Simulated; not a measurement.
# Single-point calculation of LiNbO₃

The run: single-point calculation of LiNbO₃ (R3c, 10 atoms in the cell). Method and program: DFT LDA, scalar-relativistic, plane waves, PAW, PAW set soft_1, no spin polarisation.

The structure derives from an entry of the Crystallography Open Database. Figures and captions count atoms from 1; the log counts them from 0 in places.

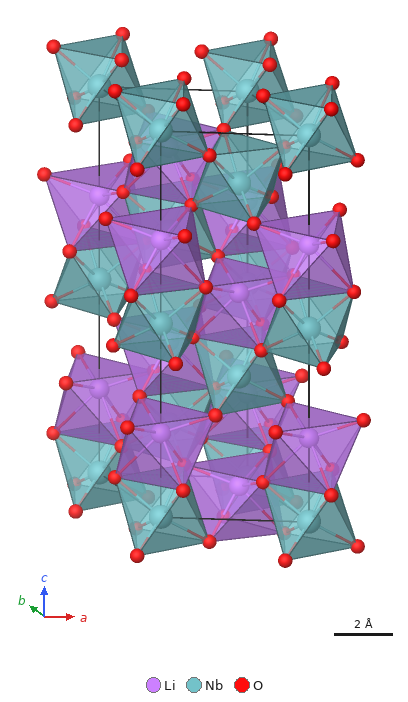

Figure 1. The structure as given in the input (polyhedral view of the cell 3 times as large as that of the calculation, set on its symmetry axes, seen slightly off an axis; polyhedra are completed across the faces of the cell).

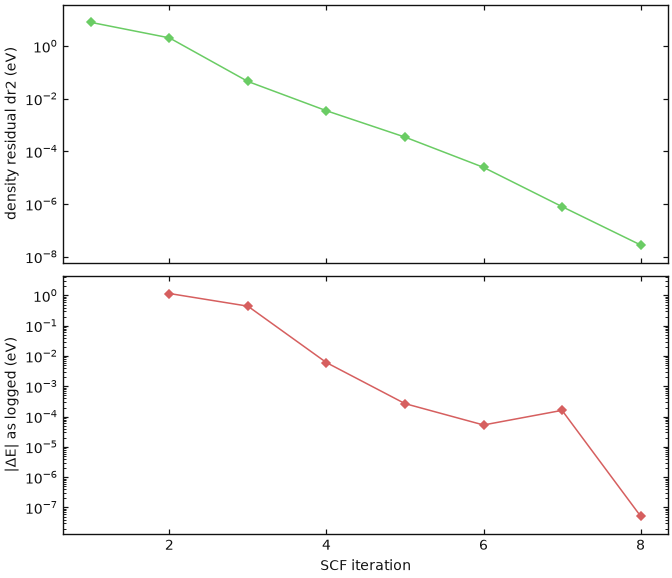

Figure 2. Convergence of the self-consistent field: density residual dr2 and size of the energy change against the SCF iteration. The residual falls at every step.

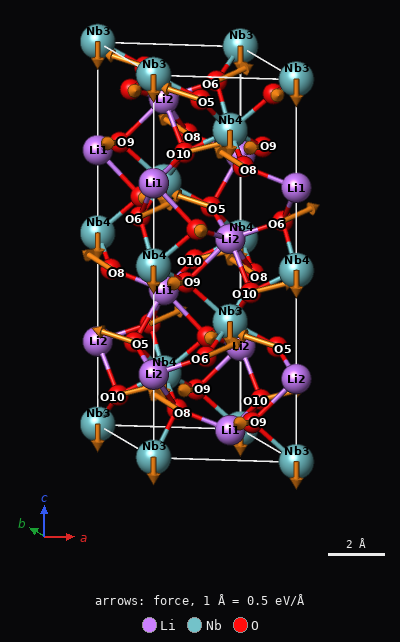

Figure 3. Forces on the atoms as orange arrows (ball-and-stick view of the cell 3 times as large as that of the calculation, set on its symmetry axes, seen slightly off an axis; atoms are numbered from 1 in the order of the input); the smallest are left out. The largest act on all 6 O atoms (0.86 eV/Å); Nb3, Nb4 (0.53 eV/Å). The geometry is not a stationary point of this energy.

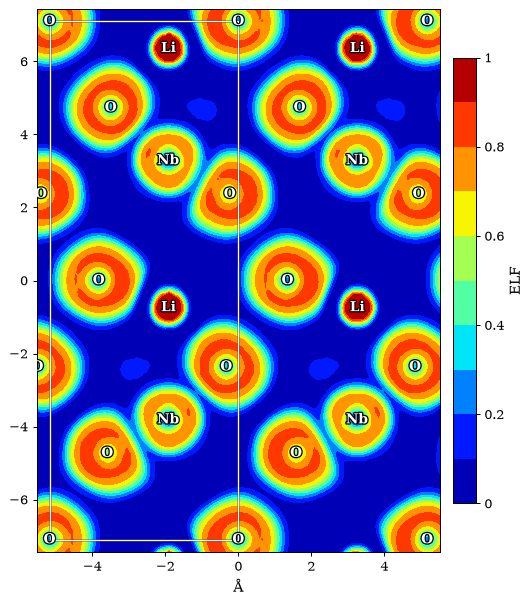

Figure 4. ELF on the (010) plane of the conventional cell. Nb–O (1.92 Å): the ELF peaks at about 0.80 in the valence shell of O, 0.6 Å from its nucleus, and drops to about 0.25 between the two atoms. Li–O (2.05 Å): the ELF is about 0.55 at the midpoint. Nb–O (2.14 Å): the ELF peaks at about 0.85 in the valence shell of O, 0.6 Å from its nucleus, and drops to about 0.20 between the two atoms. Li–O (2.28 Å): the ELF is about 0.40 at the midpoint, which marks a contact without a shared pair. The strong features right at Li and Nb lie inside the PAW spheres (semicore, d or f shells) and say nothing about bonding. Core electrons are frozen (PAW), so the fields are smoothed inside the atomic spheres.

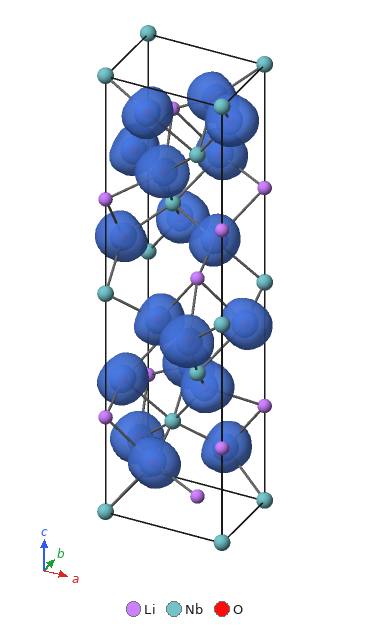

Figure 5. Isosurface of the ELF at 0.75 (blue), seen slightly off an axis. Core shells and regions of very low density are left out. Sticks mark near contacts. The outline is the cell set on symmetry axes. Values along the shortest contacts: Nb–O (1.92 Å): the ELF peaks at about 0.80 in the valence shell of O, 0.6 Å from its nucleus, and drops to about 0.25 between the two atoms. Li–O (2.05 Å): the ELF is about 0.55 at the midpoint.

The input and output of the run follow.

The input:
```yaml
crystal:
  lattice:
    - [2.5852495003, 1.492594495, 4.7316959855]
    - [-2.5852495003, 1.492594495, 4.7316959855]
    - [0.0, -2.9851889899, 4.7316959855]
  atoms:
    - { symbol: Li, position: [0.2820532489, 0.2820532489, 0.2820532489] }
    - { symbol: Li, position: [0.7820532489, 0.7820532489, 0.7820532489] }
    - { symbol: Nb, position: [0.998542538, 0.998542538, 0.998542538] }
    - { symbol: Nb, position: [0.498542538, 0.498542538, 0.498542538] }
    - { symbol: O, position: [0.1062571809, 0.3667678423, 0.71804919] }
    - { symbol: O, position: [0.71804919, 0.1062571809, 0.3667678423] }
    - { symbol: O, position: [0.3667678423, 0.71804919, 0.1062571809] }
    - { symbol: O, position: [0.21804919, 0.8667678423, 0.6062571809] }
    - { symbol: O, position: [0.8667678423, 0.6062571809, 0.21804919] }
    - { symbol: O, position: [0.6062571809, 0.21804919, 0.8667678423] }
basis:
  ecutwfc: 520.0
kpoints:
  mp_grid: { grid: [6, 6, 6] }
hamiltonian:
  xc: lda
  pseudopotentials: { kind: paw, paw: { folder: soft_1 } }
scf:
  occupations: { method: gaussian, width: 0.05 }
output:
  forces: true
  stress: true
  eigenvalues: true
  write_density: true
  write_potential: true
  elf: true
  volumetric_format: npy
```

Command:
```bash
dft run input.yaml --threads 4 --pin off --max-ram 8192MiB --backend cpu --events-out ev --progress --plain --runs-dir out
```

Log:
```
Warning: [file] the record states the generating functional pbe (its physics header spells it `PBE`), which answers neither for hamiltonian.xc's functional nor for the lda family's — results may be inconsistent (PPs are generated against a specific XC)
Warning: [file] the record states the generating functional pbe (its physics header spells it `PBE`), which answers neither for hamiltonian.xc's functional nor for the lda family's — results may be inconsistent (PPs are generated against a specific XC)
Warning: [file] the record states the generating functional pbe (its physics header spells it `PBE`), which answers neither for hamiltonian.xc's functional nor for the lda family's — results may be inconsistent (PPs are generated against a specific XC)
Engine: dft, aarch64-unknown-linux-gnu
Pseudopotentials: kind: paw
Pseudopotential: Li, paw, valence charge 3, recommended cutoff 420 eV (normal), [file]
Pseudopotential: Nb, paw, valence charge 13, recommended cutoff 420 eV (normal), [file]
Pseudopotential: O, paw, valence charge 6, recommended cutoff 420 eV (normal), [file]
Functional definition: SPW92
  exchange = slater_x
  correlation = pw_c
Crystal: 10 atoms, lattice volume = 109.550 Å³
Basis set: ecut = 520 eV, 2981 PW (Γ)
Bands: 44, of which v1, the nominal top of the filled ones, is band 34 counted from 1 (33 counted from 0)
Symmetry: 6 space group operations
Space group: R3c (ITA 161), of the structure as read, at distance tolerance 4.8e-5 Å
k-points: 32 of 216 (time reversal used)
Non-local potential: Li, projectors of the file, l = 0: 3, l = 1: 2, l = 2: 1
Non-local potential: Nb, projectors of the file, l = 0: 3, l = 1: 2, l = 2: 2, l = 3: 1
Non-local potential: O, projectors of the file, l = 0: 2, l = 1: 2, l = 2: 1
PAW form: soft (Blöchl's): semilocal exchange-correlation on the pseudo side does not see the compensation charge
PAW frozen core: Nb, regenerated for the run's functional, and the local potential with it (the file was generated under x = pbe(κ = 0.804, μ = 0.2195149727645171), c = pbe(β = 0.06672455060314922))
PAW frozen core: O, regenerated for the run's functional, and the local potential with it (the file was generated under x = pbe(κ = 0.804, μ = 0.2195149727645171), c = pbe(β = 0.06672455060314922))
PAW one-centre angular grid: Li, 110 points (default); XC on 64 Gauss nodes
PAW one-centre angular grid: Nb, 590 points (default); XC on 64 Gauss nodes
PAW one-centre angular grid: O, 110 points (default); XC on 64 Gauss nodes
Initial density: superposition of atomic densities (chi_scale 0.1, normalization cell, long waves kept (reshape's long-wave potential 0.00 eV rms))
Initial wavefunctions: pseudopotential atomic-orbital guess
Functional: x = slater, c = lda
SCF iter   1: F=—  HF=-12632.753837 eV  |F-HF|=—  |Δ(HF+E_count)|=         —  Δρ=8.14e-2  dr2=7.99e0  ethr=3.10e-3  ⟨swp⟩=6.5  Hψ=5810  notcnv=0
preconditioner: auto → Resta (q_TF=auto, 2.520 Å⁻¹)  ε∞=5.1  [insulator: Δε(μ)=4.516 eV  Ē_g=12.087 eV  σ=0.050 eV  W_gap=1.00  n_scr=26 (ndim 8)  ℏωp=24.6 eV  f_vac=0.000  D(μ)=0.00/eV (n_scr^D=0)  ε∞_Penn≈5.1]
SCF iter   2: F=—  HF=-12631.596665 eV  |F-HF|=—  |Δ(HF+E_count)|=    1.16e0  Δρ=4.11e-2  dr2=2.06e0  ethr=3.10e-3  ⟨swp⟩=2.6  Hψ=2466  notcnv=0  defer=119
SCF iter   3: F=—  HF=-12631.153813 eV  |F-HF|=—  |Δ(HF+E_count)|=   4.43e-1  Δρ=6.13e-3  dr2=4.54e-2  ethr=3.02e-3  ⟨swp⟩=2.0  Hψ=2066  notcnv=0  defer=119
SCF iter   4: F=—  HF=-12631.147731 eV  |F-HF|=—  |Δ(HF+E_count)|=   6.08e-3  Δρ=1.60e-3  dr2=3.51e-3  ethr=6.68e-5  ⟨swp⟩=2.0  Hψ=2194  notcnv=0  defer=119
SCF iter   5: F=—  HF=-12631.147462 eV  |F-HF|=—  |Δ(HF+E_count)|=   2.69e-4  Δρ=4.65e-4  dr2=3.50e-4  ethr=5.16e-6  ⟨swp⟩=2.6  Hψ=2393  notcnv=0  defer=119
SCF iter   6: F=—  HF=-12631.147409 eV  |F-HF|=—  |Δ(HF+E_count)|=   5.30e-5  Δρ=1.25e-4  dr2=2.48e-5  ethr=5.15e-7  ⟨swp⟩=2.5  Hψ=2237  notcnv=0  defer=119
SCF iter   7: F=—  HF=-12631.147570 eV  |F-HF|=—  |Δ(HF+E_count)|=   1.61e-4  Δρ=2.09e-5  dr2=8.00e-7  ethr=3.64e-8  ⟨swp⟩=2.2  Hψ=1671  notcnv=0  defer=119
SCF iter   8: F=-12631.147570 eV  HF=-12631.147570 eV  |F-HF|=6.94e-9  |Δ(HF+E_count)|=   5.20e-8  Δρ=3.97e-6  dr2=2.80e-8  ethr=1.47e-10  ⟨swp⟩=14.9  Hψ=9660  notcnv=0
SCF 1 converged in 8 iterations: F = -12631.147570 eV  dr2 = 2.80e-8
  greatest PAW one-centre occupation: 1.000 electrons in one spin orbital (limit 2), on the Li atom at site 1 (counted from 0), in its partial waves of l = 0
SCF converged after 8 iterations
Free energy (F): -12631.147570 eV
Harris-Foulkes:  -12631.147570 eV  (|F-HF|=6.94e-9)
Internal energy: -12631.147570 eV  (E = F + TS)
E sigma→0 (E₀):  -12631.147570 eV
Fermi energy:    8.097512 eV
--- Per-component energies (eV) ---
  E_band       = -566.047046
  E_kinetic    = 1772.476908
  E_local      = -4211.729720  (includes V_loc(G=0)·N_el)
  E_nonlocal   = 474.189563
  E_hartree    = 1448.106707
  E_xc         = -766.996879
  E_vxc        = -963.427641  (∫ρ·V_xc dr)
  E_paw        = -6895.290608  (= ΣΔE_a)
  E_vpaw       = -533.768208  (= ΣTr[D̂ρ^β])
  E_aug_tail   = 0.001456  (compensation charges beyond the density's cutoff)
  E_ewald      = -4453.337914
  E_core_change = 1.432916  (= ΣΔE_core)
  E_smearing   = -0.000000  (= −TS)
  E_closure    = -0.000000  (closes the sum)
  Σ components = -12631.147570   (vs F -12631.147570, Δ=0.00e0)
--- Forces (eV/Å), atoms counted from 1 ---
  atom   1  Li    -0.00000000     0.00000000     0.00640198
  atom   2  Li     0.00000000     0.00000000     0.00640198
  atom   3  Nb     0.00000000     0.00000000     0.52899066
  atom   4  Nb    -0.00000000     0.00000000     0.52899066
  atom   5  O      0.60526217    -0.57992110    -0.17845942
  atom   6  O      0.19959532     0.81413296    -0.17845942
  atom   7  O     -0.80485749    -0.23421186    -0.17845942
  atom   8  O      0.80485749    -0.23421186    -0.17845942
  atom   9  O     -0.60526217    -0.57992110    -0.17845942
  atom  10  O     -0.19959532     0.81413296    -0.17845942
  max |Σ_I F_I| component: 2.87e-5 eV/Å
--- Stress (GPa, compression-positive) ---
      -14.689698      -0.000000      -0.000000
        0.000000     -14.689698      -0.000000
       -0.000000      -0.000000     -15.605821
  P = ⅓ Tr σ = -14.9951 GPa (-149.951 kbar)
--- Band table (eV; the first three rows and the last of 32) ---
  k-point 0: bands = ["-47.7255", "-47.7136", "-34.8594", "-34.8566", "-24.0085", "-24.0085", "-23.9509", "-23.8800", "-23.8800", "-23.7919", "-10.0865", "-9.3960", "-9.3960", "-8.6030", "-8.3792", "-8.3792", "2.1499", "2.1499", "2.3121", "2.4789", "2.4789", "3.2295", "4.3728", "4.3950", "4.3950", "5.2359", "5.6823", "5.6823", "5.8376", "5.8922", "5.8922", "5.9407", "6.4970", "6.4970", "9.6901", "9.6901", "10.1423", "11.1732", "11.1732", "11.5068", "13.4232", "13.6884", "13.6884", "15.8977"]
  k-point 1: bands = ["-47.7247", "-47.7144", "-34.8593", "-34.8568", "-24.0014", "-24.0004", "-23.9400", "-23.8898", "-23.8891", "-23.8025", "-9.9829", "-9.3436", "-9.3393", "-8.6699", "-8.4794", "-8.4604", "2.1134", "2.2122", "2.5131", "2.6394", "2.7027", "3.2701", "4.0712", "4.1912", "4.2481", "5.2397", "5.4124", "5.6985", "5.7163", "5.9194", "6.0576", "6.0860", "6.3493", "6.4030", "9.7552", "9.7686", "10.1485", "11.1817", "11.3277", "11.3876", "13.6410", "13.7233", "13.8115", "15.7911"]
  k-point 2: bands = ["-47.7225", "-47.7165", "-34.8588", "-34.8573", "-23.9807", "-23.9777", "-23.9159", "-23.9136", "-23.9105", "-23.8315", "-9.6980", "-9.2049", "-9.1834", "-8.8803", "-8.7128", "-8.6669", "2.2725", "2.4225", "2.7704", "3.0803", "3.1815", "3.3919", "3.4748", "3.8286", "4.0365", "4.6985", "5.0679", "5.3217", "5.9335", "6.0016", "6.0376", "6.1267", "6.2793", "6.3982", "9.8426", "10.0144", "10.4895", "10.8780", "11.2622", "11.2955", "13.7841", "14.1239", "14.4861", "15.5472"]
  k-point 31: bands = ["-47.7195", "-47.7195", "-34.8581", "-34.8581", "-23.9453", "-23.9453", "-23.9453", "-23.9453", "-23.8737", "-23.8737", "-9.3867", "-9.3867", "-8.9135", "-8.9135", "-8.9135", "-8.9135", "3.0367", "3.0367", "3.0367", "3.0367", "3.2717", "3.2717", "3.9164", "3.9164", "3.9164", "3.9164", "4.2288", "4.2288", "5.8040", "5.8040", "6.2320", "6.2320", "6.2320", "6.2320", "10.7952", "10.7952", "10.9382", "10.9382", "10.9382", "10.9382", "14.5598", "14.5598", "14.5598", "14.5598"]
```

Summary:

| quantity | value |
| --- | --- |
| outcome | converged |
| space group (tolerance 0.01 Å) | R3c (161) |
| electrons treated | 68 |
| free energy | −12631.1476 eV |
| Fermi energy | 8.098 eV |
| gap on the k-point mesh | 3.19 eV |
| pressure | −15.00 GPa |
| largest force (length of the vector) | 0.857 eV/Å |
| hardware | 4 threads of Arm Neoverse V2, 24 GiB of memory available, shared host |
| wall time | 5 s (CPU time 19 s) |
| peak memory | 0.51 GiB |

Notes:

Warnings of the run: the PAW datasets were made with another functional. The cell is under a tension of 15.0 GPa at this level, so it is not at its equilibrium volume.
